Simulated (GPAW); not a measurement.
# Cost against accuracy in the optics of PtSe2 (Sudovikovite), part 2 of 2

How far do the settings move the optical read-outs of PtSe2 (Sudovikovite)? The cell comes from an older database entry, whose edges can differ from later determinations, mostly by under a per cent.

GPAW 26.7.0; DFT, LDA, plane-wave PAW (GPAW data sets), scalar-relativistic, RPA, optical limit.

So far. Step 2 (Ground state): There are states at the Fermi level within the smearing, so the occupations stay smeared and the carriers get a Drude term. Step 5 (ALDA kernel): The conductivity's main peak above 1 eV goes from 2.62 to 2.60 eV, at about the same cost with the bands' step included (this step alone took 93 s, against 86 s). The two runs hold different numbers of directions, so their times don't compare closely.

The database entry behind the starting cell has ideal inner coordinates that were not refined, so it need not match the best structure at ambient conditions.

## 7. Local-field cutoff, 20 eV (continued)

The Im ε has structure finer than the step of the table below, so its rows give means over 1 eV, whole bins alone (the curve runs from 0.619 to 15.0 eV). Peaks (eV: height): base run 1.1: 22.8, 2.7: 15.5, 5.0: 6.43; local-field cutoff, 20 eV 1.1: 22.9, 2.7: 15.6, 5.0: 6.54.

The runs together. Im ε against photon energy; means over each step:

| photon energy (eV) | base run | local-field cutoff, 20 eV |
| --- | --- | --- |
| 2 | 11.4 | 11.5 |
| 3 | 11.8 | 11.8 |
| 4 | 4.37 | 4.37 |
| 5 | 5.29 | 5.36 |
| 6 | 4.57 | 4.74 |
| 7 | 3.69 | 3.90 |
| 8 | 2.85 | 3.07 |
| 9 | 3.16 | 3.57 |
| 10 | 2.88 | 3.69 |
| 11 | 3.18 | 4.19 |
| 12 | 2.86 | 3.40 |
| 13 | 2.40 | 2.77 |
| 14 | 1.85 | 2.10 |

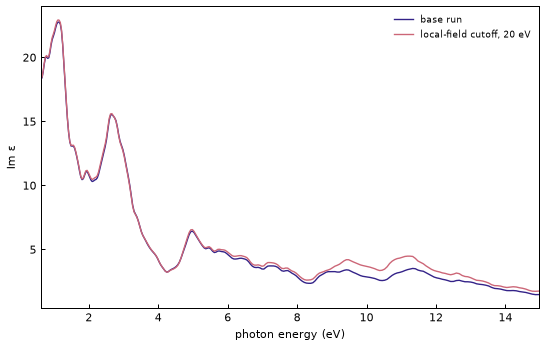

Im ε against photon energy.

## 8. Coarser mesh, 12×12×6

A change of the response mesh tests the sum over the zone.

This step: DFT, LDA, plane-wave PAW (GPAW data sets), scalar-relativistic, bands at fixed density (GPAW 26.7.0).

nscf.py

```python
from ase.dft.bandgap import bandgap
from gpaw import GPAW, FermiDirac

calc = GPAW('gs.gpw').fixed_density(kpts={'size': (12, 12, 6), 'gamma': True}, nbands=51, convergence={'bands': 45},
                                    occupations=FermiDirac(0.05), txt='nscf.txt')
print('gap (eV)', bandgap(calc, output=None)[0])
print('direct gap (eV)', bandgap(calc, direct=True, output=None)[0])
print('top band over the Fermi level (eV)', min(calc.get_eigenvalues(kpt=k)[44] for k in range(len(calc.get_ibz_k_points()))) - calc.get_fermi_level())
calc.write('full.gpw', mode='all')
```

On the command line:

```
$ OMP_NUM_THREADS=1 python nscf.py
```

Numbers of over 12 decimals in the logs are rounded to 6 here.

Output:

```text
Diagonalizing LCAO Hamiltonian
Converting LCAO to pw mode
convergence criteria:
- Maximum integral of absolute [eigenst]ate change: 4e-08 eV^2 / valence electron
maximum number of iterations: 150

SCF iterations
|iter     |      energy | eigst |  dens |
|iter:   1||             | +3.43 |       |
|iter:   2||             | +2.11 |       |
|iter:   3||             | +1.11 |       |
[...]
|iter:  12||             | -6.58 |       |
|iter:  13||             | -7.12 |       |
|iter:  14||             | -7.64c|       |
SCF steps: 14
  __  _  _
 | _ |_)|_||  |
 |__||  | ||/\| - 26.7.0

Versions:
  Python: 3.12.14
  ASE:    3.29.0
  Numpy:  2.5.5
  Scipy:  1.18.1
  Libxc:  7.0.0

Input parameters:
  mode=PW(ecut=450.000000),
  convergence={'bands': 45},
  gpts=array([20, 20, 25]),
  kpts=MonkhorstPack(size=(12, 12, 6), gamma=True),
  maxiter=150,
  nbands=51,
  occupations=Occupations(name='fermi-dirac', width=0.05, fixmagmom=False),
  parallel={},
  xc=XC(name='LDA')

--- standard output ---
gap (eV) 0.0
direct gap (eV) 0.0
top band over the Fermi level (eV) 28.062069
```

The job ended after 2.2 min (1 thread of Arm Neoverse V1, shared host; peak memory 0.28 GiB).

## 9. Dielectric function on the coarser mesh, 12×12×6

The spectrum is a sum over the zone, so the mesh is the first thing to converge.

This step: DFT, LDA, plane-wave PAW (GPAW data sets), scalar-relativistic, RPA, optical limit (GPAW 26.7.0).

df.py

```python
from gpaw.response.df import DielectricFunction

df = DielectricFunction('full.gpw', frequencies={'type': 'nonlinear', 'domega0': 0.03, 'omega2': 8},
                        ecut=50,
                        eta=0.1,
                        nbands=45,
                        rate=0.2,
                        txt='df.txt')
for direction in ['x']:
    df.get_dielectric_function(xc='RPA', direction=direction, filename=f'df_{direction}.csv')
```

On the command line:

```
$ OMP_NUM_THREADS=1 python df.py
```

Output:

```text
Using integrator: PointIntegrator
NonLinearFrequencyDescriptor(from 0.000 to 88.070 eV, 529 points)
Nonperiodic BCs:  [False False False]
Using integrator: PointIntegrator
NonLinearFrequencyDescriptor(from 0.000 to 88.070 eV, 529 points)
Nonperiodic BCs:  [False False False]
Using integrator: PointIntegrator

Calculating chi0 body with:
    Ground state adapter containing:
    Number of spins: 1
    Number of kpoints: 864
    Number of irreducible kpoints: 100
    Number of completely occupied states: 13
    Number of partially occupied states: 16

[...]
Integral kind: spectral function wings

Calculating drude chi0 with:
    Number of frequency points:529
    Plasma frequency decay rate: 0.2 eV

    Ground state adapter containing:
    Number of spins: 1
    Number of kpoints: 864
    Number of irreducible kpoints: 100
    Number of completely occupied states: 13
    Number of partially occupied states: 16

Symmetries of q_c:
    Direct symmetries (Uq -> q): 12
    Indirect symmetries (TUq -> q): 0
In total 12 allowed symmetries.

100 groups of equivalent kpoints. 88.425926% reduction.

Integral kind: intraband
Plasma frequency:
[[2.43+0.j 0.  +0.j 0.  +0.j]
 [0.  -0.j 2.43+0.j 0.  +0.j]
 [0.  +0.j 0.  +0.j 2.85-0.j]]
```

The job ended after 23 s (1 thread; peak memory 0.3 GiB).

The sum runs over mesh points 0.21 Å⁻¹ apart with no interpolation, so peaks are partly noise of the mesh, and the Drude plasma energy, a sum over the Fermi surface, isn't converged.

The Im ε has structure finer than the step of the table below, so its rows give means over 1 eV, whole bins alone (the curve runs from 0.619 to 15.0 eV). Peaks (eV: height): base run 1.2: 39.0; dielectric function on the coarser mesh, 12×12×6 1.1: 37.8, 2.2: 25.4.

The runs together. Im ε against photon energy; means over each step:

| photon energy (eV) | base run | dielectric function on the coarser mesh, 12×12×6 |
| --- | --- | --- |
| 2 | 22.7 | 23.4 |
| 3 | 15.3 | 15.0 |
| 4 | 6.69 | 6.69 |
| 5 | 5.23 | 5.29 |
| 6 | 6.38 | 6.33 |
| 7 | 6.75 | 6.74 |
| 8 | 4.69 | 4.73 |
| 9 | 2.45 | 2.44 |
| 10 | 2.28 | 2.24 |
| 11 | 2.71 | 2.73 |
| 12 | 2.75 | 2.77 |
| 13 | 2.02 | 2.00 |
| 14 | 1.49 | 1.48 |

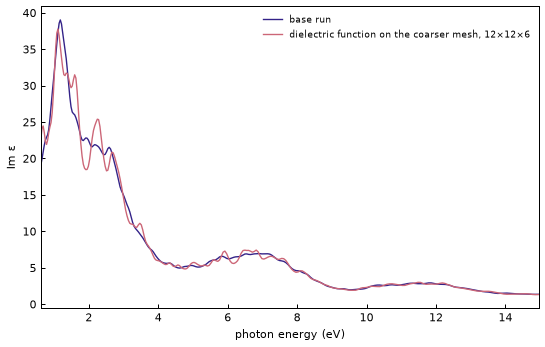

Im ε, plotted against photon energy.

## 10. Summary of results

```json
{"main peak of the optical conductivity above 1 eV, first axis": "2.62 eV"}
```

The conductivity's main peak above 1 eV changes by under 1 % in “ALDA kernel”. The carriers' damping of 0.2 eV is typed, not computed; it shapes the response at the lowest energies. The run has no spin polarisation; magnetic order or correlation, untested here, could change the spectrum. Spin-orbit coupling is left out although heavy atoms are present. The sum runs over mesh points, so small or evenly spaced maxima can still be ripples of the mesh. In this version of GPAW the matrix elements of the optical limit are incomplete, which can lower ε − 1 by up to a tenth where first-row anions or d states rule, and shift it by more in d metals. GPAW's carrier term has the form −ωp²/(ω + i·rate)², which damps like twice the rate and fails at low energy, so the curves leave the lowest energies out.

[Machine, clock and banner lines and Python warnings are left out of the logs.]

[Logs are printed without paths, hosts, clocks, repeated set-up lines and the standing remarks that a program may print on its own settings, such as how far it seeks lower states.]

[Hosts, paths, dates, database ids (printed as entryN), source tags and the programs' standing remarks are cut or masked in the printed files.]
